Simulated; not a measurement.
## HgSe: single-point calculation

The run: single-point calculation of HgSe (F-43m, 2 atoms in the cell). Method and program: DFT PBEsol, scalar-relativistic, plane waves, PAW, no spin polarisation.

The structure derives from an entry of the Crystallography Open Database. Figures and captions count atoms from 1; the log counts them from 0 in places.

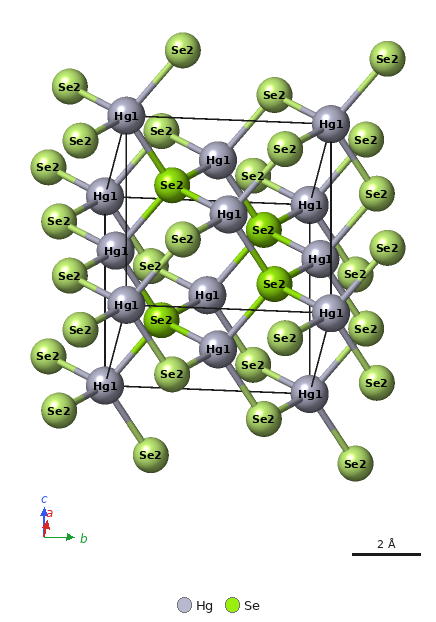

The structure (ball-and-stick view of the cell 4 times as large as that of the calculation, set on its symmetry axes, seen at an oblique angle; neighbours outside the cell are drawn fainter; atoms are numbered from 1 in the order of the input). An atom can appear more than once, as a periodic image.

### Input
```yaml
crystal:
  lattice:
    - [0.0, 3.0460864528, 3.0460864528]
    - [3.0460864528, 0.0, 3.0460864528]
    - [3.0460864528, 3.0460864528, 0.0]
  atoms:
    - { symbol: Hg, position: [0.0, 0.0, 0.0] }
    - { symbol: Se, position: [0.75, 0.75, 0.75] }
basis:
  ecutwfc: 420
  ecutrho_ratio: 4
kpoints:
  mp_grid: { grid: [10, 10, 10] }
hamiltonian:
  xc: pbesol
scf:
  occupations: { method: gaussian, width: 0.05 }
output:
  forces: true
  stress: true
  eigenvalues: true
```

Launched with:
```bash
dft run input.yaml --threads 4 --pin off --max-ram 9216MiB --backend cpu --events-out ev --progress --plain --runs-dir out
```

### The program's output
```
Engine: dft, aarch64-unknown-linux-gnu
Pseudopotentials: kind: paw
Pseudopotential: Hg, paw, valence charge 20, recommended cutoff 420 eV (normal), Hg.paw
Pseudopotential: Se, paw, valence charge 16, recommended cutoff 420 eV (normal), Se.paw
Functional definition: PBEsol
  exchange = pbesol_x
  correlation = pbesol_c
Crystal: 2 atoms, lattice volume = 56.527 Å³
Basis set: ecut = 420 eV, 1067 PW (Γ), exchange–correlation on 60×60×60 points (8 copies of the dense FFT grid, shifted against one another)
Bands: 22, of which v1, the nominal top of the filled ones, is band 18 counted from 1 (17 counted from 0)
Symmetry: 24 space group operations
Space group: F-43m (ITA 216), of the structure as read, at distance tolerance 3.8e-5 Å
k-points: 47 of 1000 (time reversal used)
Non-local potential: Hg, projectors of the file, l = 0: 3, l = 1: 2, l = 2: 2, l = 3: 1
Non-local potential: Se, projectors of the file, l = 0: 2, l = 1: 2, l = 2: 3, l = 3: 1
PAW form: soft (Blöchl's): semilocal exchange-correlation on the pseudo side does not see the compensation charge
PAW frozen core: Hg, regenerated for the run's functional, and the local potential with it (the file was generated under x = pbe(κ = 0.804, μ = 0.2195149727645171), c = pbe(β = 0.06672455060314922))
PAW frozen core: Se, regenerated for the run's functional, and the local potential with it (the file was generated under x = pbe(κ = 0.804, μ = 0.2195149727645171), c = pbe(β = 0.06672455060314922))
PAW one-centre angular grid: Hg, 590 points (default); XC on 64 Gauss nodes
PAW one-centre angular grid: Se, 590 points (default); XC on 64 Gauss nodes
Initial density: superposition of atomic densities (neutral atoms: chi_scale 0, normalization atom), corrected by the library's trained network
Initial wavefunctions: pseudopotential atomic-orbital guess
Functional: x = pbesol(κ = 0.804, μ = 0.12345679012345678), c = pbesol(β = 0.046)
SCF iter   1: F=—  HF=-19092.628249 eV  |F-HF|=—  |Δ(HF+E_count)|=         —  Δρ=3.41e-3  dr2=1.04e-2  ethr=1.77e-3  ⟨swp⟩=6.0  Hψ=4445  notcnv=0
preconditioner: auto → none  [insulator: Δε(μ)=0.416 eV  Ē_g=11.194 eV  σ=0.050 eV  W_gap=0.67  n_scr=14 (ndim 8)  ℏωp=21.0 eV  f_vac=0.198  D(μ)=0.06/eV (n_scr^D=0)  ε∞_Penn≈4.5]
SCF iter   2: F=—  HF=-19092.626084 eV  |F-HF|=—  |Δ(HF+E_count)|=   2.17e-3  Δρ=1.04e-3  dr2=3.93e-4  ethr=2.90e-5  ⟨swp⟩=2.0  Hψ=2021  notcnv=0
SCF iter   3: F=—  HF=-19092.626154 eV  |F-HF|=—  |Δ(HF+E_count)|=   6.96e-5  Δρ=5.19e-4  dr2=1.06e-4  ethr=1.09e-6  ⟨swp⟩=2.0  Hψ=1693  notcnv=0
SCF iter   4: F=—  HF=-19092.626211 eV  |F-HF|=—  |Δ(HF+E_count)|=   5.76e-5  Δρ=1.82e-4  dr2=1.85e-5  ethr=2.94e-7  ⟨swp⟩=2.0  Hψ=1451  notcnv=0
SCF iter   5: F=—  HF=-19092.626217 eV  |F-HF|=—  |Δ(HF+E_count)|=   5.09e-6  Δρ=2.96e-5  dr2=4.06e-7  ethr=5.14e-8  ⟨swp⟩=2.0  Hψ=1411  notcnv=0
SCF iter   6: F=-19092.626217 eV  HF=-19092.626217 eV  |F-HF|=4.84e-8  |Δ(HF+E_count)|=   4.65e-7  Δρ=9.01e-6  dr2=2.14e-8  ethr=2.78e-10  ⟨swp⟩=5.6  Hψ=4582  notcnv=0
SCF 1 converged in 6 iterations: F = -19092.626217 eV  dr2 = 2.14e-8
  greatest PAW one-centre occupation: 1.000 electrons in one spin orbital (limit 2), on the Hg atom at site 0 (counted from 0), in its partial waves of l = 0
SCF converged after 6 iterations
Free energy (F): -19092.626217 eV
Harris-Foulkes:  -19092.626217 eV  (|F-HF|=4.84e-8)
Internal energy: -19092.626139 eV  (E = F + TS)
E sigma→0 (E₀):  -19092.626178 eV
Entropy (-TS):   -0.000078 eV (-0.039 meV/atom)
Fermi energy:    8.655523 eV
--- Per-component energies (eV) ---
  E_band       = -878.785394
  E_kinetic    = 721.701427
  E_local      = -5797.162279  (includes V_loc(G=0)·N_el)
  E_nonlocal   = -515.611375
  E_hartree    = 2648.302092
  E_xc         = -321.641082
  E_vxc        = -358.969190  (∫ρ·V_xc dr)
  E_paw        = -11668.488984  (= ΣΔE_a)
  E_vpaw       = -225.350459  (= ΣTr[D̂ρ^β])
  E_aug_tail   = 0.000308  (compensation charges beyond the density's cutoff)
  E_ewald      = -4161.063347
  E_core_change = 1.337102  (= ΣΔE_core)
  E_smearing   = -0.000078  (= −TS)
  E_closure    = 0.000000  (closes the sum)
  Σ components = -19092.626217   (vs F -19092.626217, Δ=0.00e0)
--- Forces (eV/Å), atoms counted from 1 ---
  atom   1  Hg    -0.00000000    -0.00000000     0.00000000
  atom   2  Se     0.00000000    -0.00000000     0.00000000
  max |Σ_I F_I| component: 1.97e-17 eV/Å
--- Stress (GPa, compression-positive) ---
        1.085395       0.000000       0.000000
       -0.000000       1.085395       0.000000
       -0.000000       0.000000       1.085395
  P = ⅓ Tr σ = 1.0854 GPa (10.854 kbar)
--- Band table (eV; the first three rows and the last of 47) ---
  k-point 0: bands = ["-105.8651", "-54.2767", "-54.2767", "-54.2767", "-38.9122", "-38.9122", "-38.9122", "-38.9088", "-38.9088", "-4.8162", "1.5000", "1.5000", "1.5000", "2.2435", "2.2435", "7.6051", "8.6401", "8.6401", "8.6401", "14.0757", "14.0757", "14.0757"]
  k-point 1: bands = ["-105.8651", "-54.2768", "-54.2768", "-54.2768", "-38.9123", "-38.9122", "-38.9122", "-38.9088", "-38.9088", "-4.7729", "1.5159", "1.5200", "1.5200", "2.2416", "2.2416", "6.9893", "8.5354", "8.5354", "9.0707", "13.7856", "14.2204", "14.2204"]
  k-point 2: bands = ["-105.8651", "-54.2769", "-54.2768", "-54.2768", "-38.9123", "-38.9122", "-38.9122", "-38.9088", "-38.9088", "-4.6569", "1.5697", "1.5697", "1.5887", "2.2417", "2.2417", "5.9313", "8.2771", "8.2771", "9.5290", "13.6902", "14.5362", "14.5362"]
  k-point 46: bands = ["-105.8651", "-54.2771", "-54.2770", "-54.2769", "-38.9124", "-38.9123", "-38.9122", "-38.9088", "-38.9088", "-4.1756", "1.7769", "1.9044", "2.1055", "2.2417", "2.8304", "3.3580", "5.9293", "6.2244", "12.1250", "13.2021", "15.1870", "16.0687"]
```

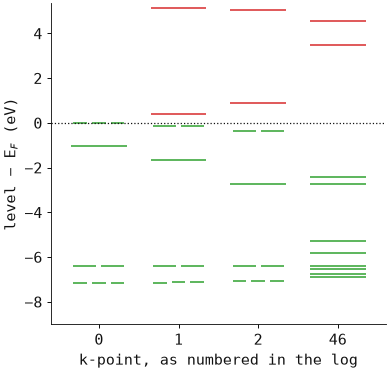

Kohn–Sham levels near the Fermi level (dotted) at the few k-points that the log prints; levels within 0.02 eV of each other stand side by side. The system is metallic on the full mesh.

### Key numbers

| quantity | value |
| --- | --- |
| outcome | converged |
| space group (tolerance 0.01 Å) | F-43m (216) |
| electrons treated | 36 |
| free energy | −19092.6262 eV |
| Fermi energy | 8.656 eV |
| gap on the k-point mesh | none (metallic) |
| pressure | 1.09 GPa |
| largest force (length of the vector) | under 0.001 eV/Å |
| hardware | 4 threads of Arm Neoverse V2, 112 GiB of memory available, shared host |
| wall time | 1.7 s (CPU time 4.8 s) |
| peak memory | 0.37 GiB |

### Remarks

Spin–orbit coupling is left out, which matters for Hg.
